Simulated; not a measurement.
**AsH₃+ (doublet): PBE, BLYP, r2SCAN, B97M-V, PBE0, B3LYP, wB97M-V, B2PLYP over vertical gaps between states, def2-QZVPP**

Aim: run AsH₃+ (doublet) with these functionals over vertical gaps between states, and hold them against the top wave-function level at the same points.

Program: an electronic-structure code, Gaussian basis. Level of theory: def2-QZVPP, all electrons in the functionals, frozen cores in the correlation of double hybrids and RPA. These are calculated values, not measurements.

To be run: PBE, BLYP, r2SCAN, B97M-V, PBE0, B3LYP, wB97M-V, B2PLYP, at charge 1, doublet; charge 1, quartet.

4 further runs of the same task are left out: 4 set aside as unsound or not needed.

## (1) What is computed

The geometry is a PBE0/def2-TZVP stationary point (not a proven minimum). No spin-orbit coupling is included. The filled d shell of As may be among the frozen orbitals whatever the setting's name suggests; the logs give the count.

4 atoms, charge 1, spin multiplicity 2.

Atoms are counted from 1 here; the program's logs count them from 0.

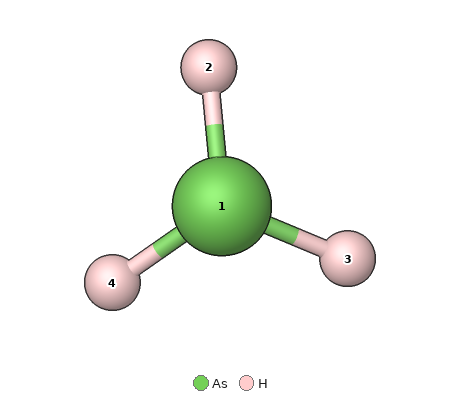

The geometry (arsenic green, hydrogen pink); atoms are numbered from 1 in the order of the file.

No dispersion term is added; B97M-V, wB97M-V hold VV10 nonlocal correlation. B3LYP takes the VWN-RPA correlation.

The geometry shown and the zero of energy belong to the point charge 1, doublet. The yardstick, RCCSD(T), and other wave-function levels (R restricted, U unrestricted, valence and pair active spaces) come from earlier runs.

## (2) PBE, charge 1, doublet

File in.yaml:

```yaml
crystal:
  periodic: [false, false, false]
  atoms:
    - {symbol: As, position_ang: [0.000054, -0.000013, -0.016190]}
    - {symbol: H, position_ang: [1.436166, 0.013750, 0.405932]}
    - {symbol: H, position_ang: [-0.731713, 1.238539, 0.397694]}
    - {symbol: H, position_ang: [-0.708471, -1.251307, 0.399802]}
basis:
  gaussian: {orbitals: "def2-QZVPP.json"}
total_charge: 1
magnetization: {spin_polarized: true, initial_magnetization: 1}
hamiltonian: {xc: {name: PBE}}
output: {orbitals: {seedname: orbitals}}
```

The run is started by

```
dft run in.yaml --threads 1 --pin off --events-out ev --progress --plain --max-ram 2393MiB
```

Standard output:

```text
Functional definition: PBE
  name "PBE"
  cite "Perdew, Burke & Ernzerhof, Phys. Rev. Lett. 77, 3865 (1996) doi:10.1103/PhysRevLett.77.3865"
  parent pbe
  parameter kappa = 0.804
  parameter beta = 0.06672455060314922
  exchange = pbe_x(kappa = kappa, mu = beta*pi^2/3)
  correlation = pbe_c(beta = beta)
685 factors; their error is unknown
mean field evaluation 1: about -60871.2883 eV, gradient 1.3e1 eV
mean field evaluation 2: about -60871.8956 eV, gradient 9.0e0 eV
mean field evaluation 4: about -60872.2107 eV, gradient 5.5e-1 eV
mean field evaluation 8: about -60872.2080 eV, gradient 8.1e-2 eV
mean field evaluation 16: about -60872.2080 eV, gradient 4.3e-5 eV
mean field -60872.20796881 eV, -2237.0123821892 hartree, gradient 4.3e-5 eV, S^2 0.752207; 0 other end points of the search recorded, 0 dependent functions left out
reference -60872.20800633 eV, -2237.0123835680 hartree; 18, 17 occupied and 161, 162 virtual orbitals, 685 factors
Total energy: -60872.20800633 eV, -2237.0123835680 hartree
```

Wall time 1.8 s (1 thread of Intel Xeon 6975P-C, shared host).

From the report: ⟨S²⟩ of the determinant 0.752 (pure doublet: 0.75).

## (3) PBE, charge 1, quartet

Edit in.yaml of step 2 so:

```diff
@@ -10,3 +10,3 @@
 total_charge: 1
-magnetization: {spin_polarized: true, initial_magnetization: 1}
+magnetization: {spin_polarized: true, initial_magnetization: 3}
 hamiltonian: {xc: {name: PBE}}
```

Launched as before.

Standard output (excerpt; [...] marks lines left out):

```text
Functional definition: PBE
  name "PBE"
  cite "Perdew, Burke & Ernzerhof, Phys. Rev. Lett. 77, 3865 (1996) doi:10.1103/PhysRevLett.77.3865"
  parent pbe
[...]
685 factors; their error is unknown
[...]
mean field -60863.46287378 eV, -2236.6910058744 hartree, gradient 2.1e-5 eV, S^2 3.753272; 12 other end points of the search recorded, 0 dependent functions left out
reference -60863.46291817 eV, -2236.6910075059 hartree; 19, 16 occupied and 160, 163 virtual orbitals, 685 factors
Total energy: -60863.46291817 eV, -2236.6910075059 hartree
```

Wall time 16 s (1 thread of Intel Xeon 6975P-C, shared host); peak memory 0.35 GiB.

From the report: ⟨S²⟩ of the determinant 3.753 (pure quartet: 3.75).

From charge 1, doublet: +201.7 kcal/mol.

## (4) BLYP, charge 1, doublet

Edit in.yaml of step 3 so:

```diff
@@ -10,4 +10,3 @@
 total_charge: 1
-magnetization: {spin_polarized: true, initial_magnetization: 3}
-hamiltonian: {xc: {name: PBE}}
-output: {orbitals: {seedname: orbitals}}
+magnetization: {spin_polarized: true, initial_magnetization: 1}
+hamiltonian: {xc: {name: BLYP}}
```

The command is unchanged.

Standard output:

```text
Functional definition: BLYP
  name "BLYP"
  cite "Becke, Phys. Rev. A 38, 3098 (1988) doi:10.1103/PhysRevA.38.3098"
  cite "Lee, Yang & Parr, Phys. Rev. B 37, 785 (1988) doi:10.1103/PhysRevB.37.785"
  parameter beta = 0.0042
  parameter a = 0.04918
  parameter b = 0.132
  parameter c = 0.2533
  parameter d = 0.349
  exchange = b88_x(beta = beta)
  correlation = lyp_c(a = a, b = b, c = c, d = d)
685 factors; their error is unknown
mean field evaluation 1: about -60881.7313 eV, gradient 1.3e1 eV
mean field evaluation 2: about -60882.4123 eV, gradient 9.1e0 eV
mean field evaluation 4: about -60882.7763 eV, gradient 5.5e-1 eV
mean field evaluation 8: about -60882.7735 eV, gradient 8.1e-2 eV
mean field evaluation 16: about -60882.7735 eV, gradient 2.3e-5 eV
mean field -60882.77346005 eV, -2237.4006568308 hartree, gradient 2.3e-5 eV, S^2 0.751347; 0 other end points of the search recorded, 0 dependent functions left out
reference -60882.77372319 eV, -2237.4006665012 hartree; 18, 17 occupied and 161, 162 virtual orbitals, 685 factors
Total energy: -60882.77372319 eV, -2237.4006665012 hartree
```

Run time: 1.8 s. Hardware: 1 thread of Intel Xeon 6975P-C, shared host.

From the report: ⟨S²⟩ of the determinant 0.751 (pure doublet: 0.75).

## (5) BLYP, charge 1, quartet

Edit in.yaml of step 4 so:

```diff
@@ -10,3 +10,3 @@
 total_charge: 1
-magnetization: {spin_polarized: true, initial_magnetization: 1}
+magnetization: {spin_polarized: true, initial_magnetization: 3}
 hamiltonian: {xc: {name: BLYP}}
```

Launched as before.

Standard output (excerpt; [...] marks lines left out):

```text
Functional definition: BLYP
  name "BLYP"
  cite "Becke, Phys. Rev. A 38, 3098 (1988) doi:10.1103/PhysRevA.38.3098"
  cite "Lee, Yang & Parr, Phys. Rev. B 37, 785 (1988) doi:10.1103/PhysRevB.37.785"
[...]
685 factors; their error is unknown
[...]
mean field -60873.96432399 eV, -2237.0769270517 hartree, gradient 2.4e-6 eV, S^2 3.753513; 12 other end points of the search recorded, 0 dependent functions left out
reference -60873.96461777 eV, -2237.0769378479 hartree; 19, 16 occupied and 160, 163 virtual orbitals, 685 factors
Total energy: -60873.96461777 eV, -2237.0769378479 hartree
```

Run time: 16 s. Hardware: 1 thread of Intel Xeon 6975P-C, shared host; peak memory 0.35 GiB.

From the report: ⟨S²⟩ of the determinant 3.754 (pure quartet: 3.75).

From charge 1, doublet: +203.1 kcal/mol.

## (6) r2SCAN, charge 1, doublet

Edit in.yaml of step 5 so:

```diff
@@ -10,3 +10,3 @@
 total_charge: 1
-magnetization: {spin_polarized: true, initial_magnetization: 3}
-hamiltonian: {xc: {name: BLYP}}
+magnetization: {spin_polarized: true, initial_magnetization: 1}
+hamiltonian: {xc: {name: r2SCAN}}
```

Same command.

Standard output:

```text
Functional definition: r2SCAN
  name "r2SCAN"
  cite "Furness, Kaplan, Ning, Perdew & Sun, J. Phys. Chem. Lett. 11, 8208 (2020) doi:10.1021/acs.jpclett.0c02405"
  cite "Furness, Kaplan, Ning, Perdew & Sun, J. Phys. Chem. Lett. 11, 9248 (2020) doi:10.1021/acs.jpclett.0c03077"
  parent r2scan
  parameter k0 = 0.174
  parameter k1 = 0.065
  parameter a1 = 4.9479
  exchange = r2scan_x(k0 = k0, k1 = k1, a1 = a1)
  correlation = r2scan_c
685 factors; their error is unknown
mean field evaluation 1: about -60880.5102 eV, gradient 1.2e1 eV
mean field evaluation 2: about -60880.9763 eV, gradient 9.8e0 eV
mean field evaluation 4: about -60881.2289 eV, gradient 4.7e-1 eV
mean field evaluation 8: about -60881.2252 eV, gradient 8.0e-2 eV
mean field evaluation 16: about -60881.2253 eV, gradient 1.5e-5 eV
mean field -60881.22525982 eV, -2237.3437615216 hartree, gradient 1.5e-5 eV, S^2 0.754507; 0 other end points of the search recorded, 0 dependent functions left out
reference -60881.22527357 eV, -2237.3437620270 hartree; 18, 17 occupied and 161, 162 virtual orbitals, 685 factors
Total energy: -60881.22527357 eV, -2237.3437620270 hartree
```

Wall time 3.5 s (1 thread of Intel Xeon 6975P-C, shared host).

From the report: ⟨S²⟩ of the determinant 0.755 (pure doublet: 0.75).

## (7) r2SCAN, charge 1, quartet

Edit in.yaml of step 6 so:

```diff
@@ -10,3 +10,3 @@
 total_charge: 1
-magnetization: {spin_polarized: true, initial_magnetization: 1}
+magnetization: {spin_polarized: true, initial_magnetization: 3}
 hamiltonian: {xc: {name: r2SCAN}}
```

Same command.

Standard output (excerpt; [...] marks lines left out):

```text
Functional definition: r2SCAN
  name "r2SCAN"
  cite "Furness, Kaplan, Ning, Perdew & Sun, J. Phys. Chem. Lett. 11, 8208 (2020) doi:10.1021/acs.jpclett.0c02405"
  cite "Furness, Kaplan, Ning, Perdew & Sun, J. Phys. Chem. Lett. 11, 9248 (2020) doi:10.1021/acs.jpclett.0c03077"
  parent r2scan
[...]
685 factors; their error is unknown
[...]
mean field -60872.31643909 eV, -2237.0163683985 hartree, gradient 4.6e-6 eV, S^2 3.757170; 14 other end points of the search recorded, 0 dependent functions left out
reference -60872.31645551 eV, -2237.0163690020 hartree; 19, 16 occupied and 160, 163 virtual orbitals, 685 factors
Total energy: -60872.31645551 eV, -2237.0163690020 hartree
```

Run time: 32 s. Hardware: 1 thread of Intel Xeon 6975P-C, shared host; peak memory 0.43 GiB.

From the report: ⟨S²⟩ of the determinant 3.757 (pure quartet: 3.75).

From charge 1, doublet: +205.4 kcal/mol.

## (8) B97M-V, charge 1, doublet

Edit in.yaml of step 7 so:

```diff
@@ -10,3 +10,3 @@
 total_charge: 1
-magnetization: {spin_polarized: true, initial_magnetization: 3}
-hamiltonian: {xc: {name: r2SCAN}}
+magnetization: {spin_polarized: true, initial_magnetization: 1}
+hamiltonian: {xc: {name: B97M-V}}
```

Launched as before.

Standard output (excerpt; [...] marks lines left out):

```text
Functional definition: B97M-V
  name "B97M-V"
  cite "Mardirossian & Head-Gordon, J. Chem. Phys. 142, 074111 (2015) doi:10.1063/1.4907719"
  cite "Becke, J. Chem. Phys. 107, 8554 (1997) doi:10.1063/1.475007"
  cite "Vydrov & Van Voorhis, J. Chem. Phys. 133, 244103 (2010) doi:10.1063/1.3521275"
  # Of w^i u^j: cxij and so on, Table III.
[...]
  gx(w, u) = cx00 + cx01*u + cx02*u^2 + (cx10 + cx11*u)*w
  gss(w, u) = css00 + css02*u^2 + css10*w + (css32*w^3 + css42*w^4)*u^2
  gos(w, u) = cos00 + cos01*u + cos03*u^3 + cos10*w + cos32*w^3*u^2
[...]
      + integral(e_c_pw_mod_opposite_spin*gos(b97_w_opposite, b97_u_opposite)) + vv10(b, c)
685 factors; their error is unknown
[...]
mean field -60870.26276513 eV, -2236.9408972725 hartree, gradient 1.8e-5 eV, S^2 0.752484; 0 other end points of the search recorded, 0 dependent functions left out
reference -60870.26281998 eV, -2236.9408992883 hartree; 18, 17 occupied and 161, 162 virtual orbitals, 685 factors
Total energy: -60870.26281998 eV, -2236.9408992883 hartree
```

It took 6.5 s on 1 thread of Intel Xeon 6975P-C, shared host; peak memory 0.28 GiB.

From the report: ⟨S²⟩ of the determinant 0.752 (pure doublet: 0.75).

## (9) B97M-V, charge 1, quartet

Edit in.yaml of step 8 so:

```diff
@@ -10,3 +10,3 @@
 total_charge: 1
-magnetization: {spin_polarized: true, initial_magnetization: 1}
+magnetization: {spin_polarized: true, initial_magnetization: 3}
 hamiltonian: {xc: {name: B97M-V}}
```

The command is unchanged.

Standard output (excerpt; [...] marks lines left out):

```text
Functional definition: B97M-V
  name "B97M-V"
  cite "Mardirossian & Head-Gordon, J. Chem. Phys. 142, 074111 (2015) doi:10.1063/1.4907719"
  cite "Becke, J. Chem. Phys. 107, 8554 (1997) doi:10.1063/1.475007"
  cite "Vydrov & Van Voorhis, J. Chem. Phys. 133, 244103 (2010) doi:10.1063/1.3521275"
  # Of w^i u^j: cxij and so on, Table III.
[...]
  gx(w, u) = cx00 + cx01*u + cx02*u^2 + (cx10 + cx11*u)*w
  gss(w, u) = css00 + css02*u^2 + css10*w + (css32*w^3 + css42*w^4)*u^2
  gos(w, u) = cos00 + cos01*u + cos03*u^3 + cos10*w + cos32*w^3*u^2
[...]
      + integral(e_c_pw_mod_opposite_spin*gos(b97_w_opposite, b97_u_opposite)) + vv10(b, c)
685 factors; their error is unknown
[...]
mean field -60861.14187525 eV, -2236.6057107517 hartree, gradient 1.5e-5 eV, S^2 3.753905; 12 other end points of the search recorded, 0 dependent functions left out
reference -60861.14193842 eV, -2236.6057130733 hartree; 19, 16 occupied and 160, 163 virtual orbitals, 685 factors
Total energy: -60861.14193842 eV, -2236.6057130733 hartree
```

Wall time 60 s (1 thread of Intel Xeon 6975P-C, shared host); peak memory 0.47 GiB.

From the report: ⟨S²⟩ of the determinant 3.754 (pure quartet: 3.75).

From charge 1, doublet: +210.3 kcal/mol.

## (10) PBE0, charge 1, doublet

Edit in.yaml of step 9 so:

```diff
@@ -10,3 +10,4 @@
 total_charge: 1
-magnetization: {spin_polarized: true, initial_magnetization: 3}
-hamiltonian: {xc: {name: B97M-V}}
+magnetization: {spin_polarized: true, initial_magnetization: 1}
+hamiltonian: {xc: {name: PBE0}}
+output: {orbitals: {seedname: orbitals}}
```

The command is unchanged.

Standard output:

```text
Functional definition: PBE0
  name "PBE0"
  cite "Adamo & Barone, J. Chem. Phys. 110, 6158 (1999) doi:10.1063/1.478522"
  cite "Perdew, Burke & Ernzerhof, Phys. Rev. Lett. 77, 3865 (1996) doi:10.1103/PhysRevLett.77.3865"
  parent pbe
  parameter a = 0.25
  parameter kappa = 0.804
  parameter beta = 0.06672455060314922
  exchange = (1 - a)*pbe_x(kappa = kappa, mu = beta*pi^2/3) + a*exact_x
  correlation = pbe_c(beta = beta)
754 factors; their error is unknown
mean field evaluation 1: about -60873.4314 eV, gradient 9.8e0 eV
mean field evaluation 2: about -60873.7889 eV, gradient 7.3e0 eV
mean field evaluation 4: about -60873.9149 eV, gradient 3.4e-1 eV
mean field evaluation 8: about -60874.0549 eV, gradient 9.6e-3 eV
mean field -60874.05486821 eV, -2237.0802544902 hartree, gradient 1.7e-5 eV, S^2 0.752827; 0 other end points of the search recorded, 0 dependent functions left out
reference -60874.05489631 eV, -2237.0802555229 hartree; 18, 17 occupied and 161, 162 virtual orbitals, 754 factors
Total energy: -60874.05489631 eV, -2237.0802555229 hartree
```

Run time: 2.6 s. Hardware: 1 thread of Intel Xeon 6975P-C, shared host; peak memory 0.33 GiB.

From the report: ⟨S²⟩ of the determinant 0.753 (pure doublet: 0.75).

(Part 1 of 2 ends here.)
